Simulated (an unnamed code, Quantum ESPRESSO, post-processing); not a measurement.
# Tuning the work function of Ir(111), part 2 of 2

Wanted: work-function changes of Ir(111) along a row of adsorbates.

Quantum ESPRESSO 7.5; plane-wave DFT, LDA, GBRV ultrasoft pseudopotentials; geometry by the unnamed code with PAW datasets.

So far. Step 8 (Relaxation with the unnamed code, Au overlayer): The relaxation lowers the energy by 23 meV an atom. Held were the atoms numbered 1, 2 and 3; the forces quoted are those on the free ones. Step 9 (SCF with pw.x, Au overlayer): More iterations help only where the error still falls; otherwise the mixing, the start or the set-up has to change.

### 10. Relaxation with the unnamed code, Pd overlayer

Level of this step: plane-wave DFT, PBE, unnamed-code PAW (unnamed code).

System of this step: Ir(111), 5 layers, one monolayer of Pd on fcc sites. The cell holds 6 atoms: 5 Ir and 1 Pd. Its edges and angles: a = 2.715 Å, b = 2.715 Å, c = 27.868 Å, α = 90.0°, β = 90.0°, γ = 60.0°. It derives from Ir. Vacuum lies along c.

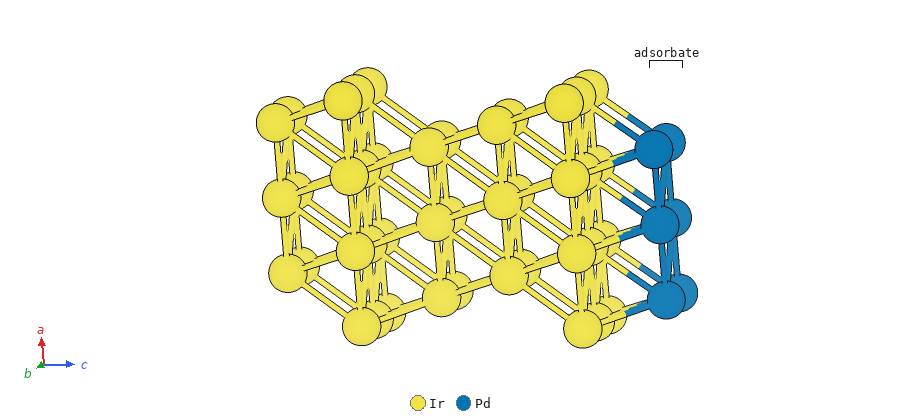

The cell of this step (iridium yellow, palladium blue). 3×2×1 cells are drawn. Some periodic images of atoms are drawn too.

Input file input.yaml:

```yaml
crystal:
  lattice:
    - [2.7152900398, 0.0, 0.0]
    - [1.3576450199, 2.3515101531, 0.0]
    - [0.0, 0.0, 27.8681001348]
  atoms:
    - { symbol: Ir, position: [0.6666666667, 0.6666666667, 0.2978315694] }
    - { symbol: Ir, position: [0.0, 0.0, 0.3773857917] }
    - { symbol: Ir, position: [0.3333333333, 0.3333333333, 0.4569400141] }
    - { symbol: Ir, position: [0.6666666667, 0.6666666667, 0.5364942364] }
    - { symbol: Ir, position: [0.0, 0.0, 0.6160484587] }
    - { symbol: Pd, position: [0.3333333333, 0.3333333333, 0.6992977648] }
kpoints:
  mp_grid: { grid: [12, 12, 1] }
hamiltonian:
  xc: pbe
scf:
  occupations: { method: fermi_dirac, width: 0.1 }
  convergence: { dr2_threshold: 1.0e-08 }
efield:
  axis: 3
  dipole_correction: true
  ramp_position: 0.97
  ramp_width: 0.04
relax:
  f_tol: 0.01
  constraints: [{ sites: [0, 1, 2] }]
output:
  write_potential: true
  write_density: true
  volumetric_format: npy
```

The run is started by

```
> dft run input.yaml --threads 4 --pin off --max-ram 8192MiB --backend cpu --events-out ev --progress --plain --runs-dir out
```

Run time: 13 s. Hardware: 4 threads of Arm Neoverse V2, shared host; peak memory 0.58 GiB.

Step by step:

| step | energy less that of the first step (eV) | largest force component (eV/Å) |
| --- | --- | --- |
| 1 | 0.0000 | 0.5458 |
| 2 | 0.0009 | 0.5044 |
| 3 | -0.0102 | 0.0081 |

Relaxation step 2 was tried and not accepted.

The atoms that moved most (Å):

| atom | dx | dy | dz | length |
| --- | --- | --- | --- | --- |
| Ir4 | 0.000 | 0.000 | 0.037 | 0.037 |
| Ir5 | 0.000 | 0.000 | 0.012 | 0.012 |
| Pd6 | 0.000 | 0.000 | -0.007 | 0.007 |

Final coordinates:

```xyz
6
Lattice="2.7153 0.0000 0.0000 1.3576 2.3515 0.0000 0.0000 0.0000 27.8681" Properties=species:S:1:pos:R:3
Ir    2.7153    1.5677    8.3000
Ir    0.0000    0.0000   10.5170
Ir    1.3576    0.7838   12.7341
Ir    2.7153    1.5677   14.9884
Ir    0.0000    0.0000   17.1799
Pd    1.3576    0.7838   19.4811
```

The relaxation lowers the energy by 2 meV an atom. Held were the atoms numbered 1, 2 and 3; the forces quoted are those on the free ones.

This step gave:

| Property | Result |
| --- | --- |
| free energy | -66647.9819 eV |
| energy at zero smearing | -66647.8762 eV |
| smearing term TS | 0.2114 eV |
| Fermi energy | 9.167 eV |
| work function of the upper face | 4.994 eV |
| work function of the lower face | 5.511 eV |
| dipole along the normal | 0.01826 e·Å |

### 11. Ground state, Pd overlayer

Level of this step: plane-wave DFT, LDA, GBRV ultrasoft pseudopotentials (Quantum ESPRESSO 7.5).

Input file Pd.esm.in:

```
&control
  prefix = 'Pd.esm'
  outdir = './out'
  pseudo_dir = './pseudo'
  calculation = 'scf'
  tprnfor = .true.
/
&system
  ibrav = 0
  nat = 6
  ntyp = 2
  ecutwfc = 40
  ecutrho = 200
  occupations = 'smearing'
  smearing = 'mv'
  degauss = 0.02
  assume_isolated = 'esm'
  esm_bc = 'bc1'
/
&electrons
  conv_thr = 1e-07
  mixing_beta = 0.4
  electron_maxstep = 120
  mixing_mode = 'local-TF'
/
ATOMIC_SPECIES
  Ir  192.2170  ir_lda_v1.2.uspp.F.UPF
  Pd  106.4200  pd_lda_v1.4.uspp.F.UPF
CELL_PARAMETERS angstrom
  2.71529003979442 0.00000000000000 0.00000000000000
  1.35764501989721 2.35151015310483 0.00000000000000
  0.00000000000000 0.00000000000000 27.86810013480000
ATOMIC_POSITIONS crystal
  Ir  0.666666666667 0.666666666667 -0.200607716636
  Ir  0.000000000000 0.000000000000 -0.121053494336
  Ir  0.333333333333 0.333333333333 -0.041499271936
  Ir  0.666666666667 0.666666666667 0.039394726823
  Ir  0.000000000000 -0.000000000000 0.118031522319
  Pd  0.333333333333 0.333333333333 0.200607716636
K_POINTS automatic
  12 12 1 0 0 0
```

The run is started by

```
> OMP_NUM_THREADS=1 mpirun -n 4 pw.x -nk 4 -in Pd.esm.in > Pd.esm.out
```

Read from the output:

```
free energy                                                    : -15076.0482 eV
Fermi energy                                                   : -5.655 eV
vacuum line at the lower end of the cell, over the Fermi level : 5.879 eV
vacuum line at the upper end of the cell, over the Fermi level : 5.431 eV
```

The potential energy, planar mean oscillates, so the rows of the table below give means over windows of 2.27 Å about each position, cut where the curve ends. Its maxima inside the range that stand out by 2 % of the span (Å: eV): -4.5: -1.28, -2.2: -1.58, 0.0: -1.21, 2.2: -1.71, 4.5: 0.340. Its minima: -5.6: -26.4, -3.4: -26.9, -1.2: -26.7, 1.1: -26.8, 3.2: -26.6, 5.6: -12.5.

Electrostatic potential energy of an electron; zero at the Fermi level. The potential energy, planar mean by z; means over each step:

| z (Å) | potential energy, planar mean (eV) |
| --- | --- |
| -12.79 | 5.88 |
| -10.53 | 5.88 |
| -8.26 | 5.68 |
| -5.99 | -11.6 |
| -3.72 | -13.6 |
| -1.45 | -13.5 |
| 0.82 | -13.5 |
| 3.09 | -13.4 |
| 5.36 | -6.10 |
| 7.63 | 4.63 |
| 9.90 | 5.43 |
| 12.17 | 5.43 |

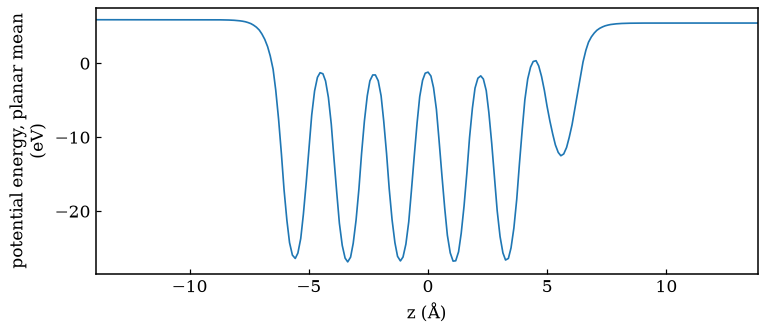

Potential energy, planar mean against z.

The covered face stands at 5.43 eV against 5.90 eV when clean.

Inside the slab this potential holds the local part of the pseudopotentials, which can be repulsive at the nuclei; only its value in the vacuum has a meaning of its own.

### 12. Projected density of states, Pd overlayer

Input file Pd.pdos.in:

```
&projwfc
  prefix = 'Pd.esm'
  outdir = './out'
  filpdos = 'Pd.pdos'
  Emin = -13.655
  Emax = -1.655
  DeltaE = 0.1
  ngauss = 0
  degauss = 0.01
/
```

The run is started by

```
> OMP_NUM_THREADS=1 mpirun -n 4 projwfc.x -in Pd.pdos.in > Pd.pdos.out
```

This step gave:

| Property | Result |
| --- | --- |
| spilling of the projection | 8.00e-4 |

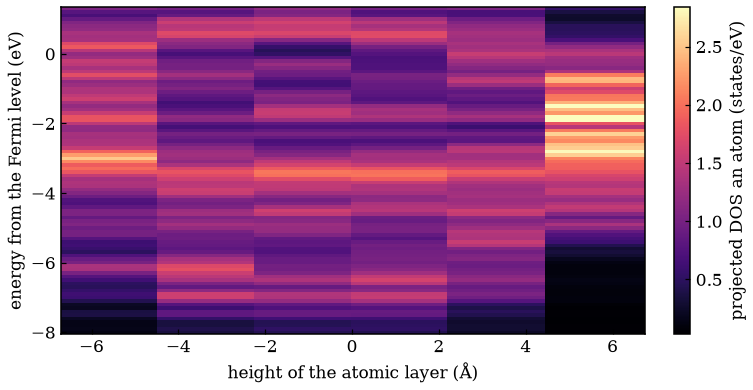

Projected DOS an atom over height of the atomic layer and energy from the Fermi level. Columns are the atomic layers from the bottom up.

The atomic orbitals miss 0.1 % of the occupied states; for empty states the projections can miss much more.

### 13. The series side by side

Against the clean face, with Pauling's electronegativity for orientation:

| overlayer | electronegativity | height over the top plane (Å) | change of work function (eV) | step from the unnamed code's dipole (eV) |
| --- | --- | --- | --- | --- |
| Ag | 1.93 | 2.48 | -0.61 | -0.66 |
| Pd | 2.2 | 2.30 | -0.46 | -0.52 |

All levels:

| level | covered face (eV) | bare face (eV) | unnamed code, covered face (eV) | dipole by the unnamed code (e Å) |
| --- | --- | --- | --- | --- |
| clean | 5.896 | 5.882 | 5.526 | -1.32e-4 |
| Ag | 5.286 | 5.888 | 4.876 | 0.02312 |
| Au | - | - | 5.344 | 0.006333 |
| Pd | 5.431 | 5.879 | 4.994 | 0.01826 |

### 14. A check by hand

Under Ag the faces differ by -0.60 eV. By the Helmholtz relation p = −Δφ A/180.95 = +0.0212 e Å a cell, or +0.10 D; the unnamed code's dipole is +0.0231 e Å.

### 15. Summary of results

```
work function of the clean face : 5.90 eV
change under Ag                 : -0.61 eV
change under Pd                 : -0.46 eV
```

**Reading.** On a clean face of 5.90 eV the changes run from -0.61 eV (Ag) to -0.46 eV (Pd) (LDA, GBRV ultrasoft). Of 4 overlayers planned, 2 are shown; the others were not run or did not converge. The bare face moves by 0.01 eV over the row; it should not move at all, so the changes above are uncertain by about as much. Full 1×1 monolayers on one site are model structures; at this coverage neighbours depolarise each other, and real layers may take other sites or reconstruct. The upper layers were relaxed under PBE at the tabulated lattice constant. Spin-orbit coupling is left out; depending on the atoms that carry the levels of interest, it can split and shift them by tenths of an eV to an eV or more.

Calculation against experiment:

```
                             quantity  measured  LDA, GBRV ultrasoft, clean
work function (clean (111) face) (eV)      5.78             5.90 (+0.12 eV)
```

Measured values from arxiv:1902.07811 (2019).

Verdict: The work function is off by +0.12 eV: good agreement. The grades are ours: good and fair within 3 and 7 % for the work function. Other measurements of the same face can differ from the value quoted by 0.1 to 0.2 eV.

[Logs are printed without paths, hosts, clocks, repeated set-up lines and the standing remarks that a program may print on its own settings, such as how far it seeks lower states.]

[Hosts, paths, dates, database ids (printed as entryN), source tags and the programs' standing remarks are cut or masked in the printed files.]

[Maps of the electrostatic potential energy from the unnamed code leave out the sawtooth potential of an applied field or a dipole correction, so their vacuum need not be flat; planar profiles and work functions include it.]
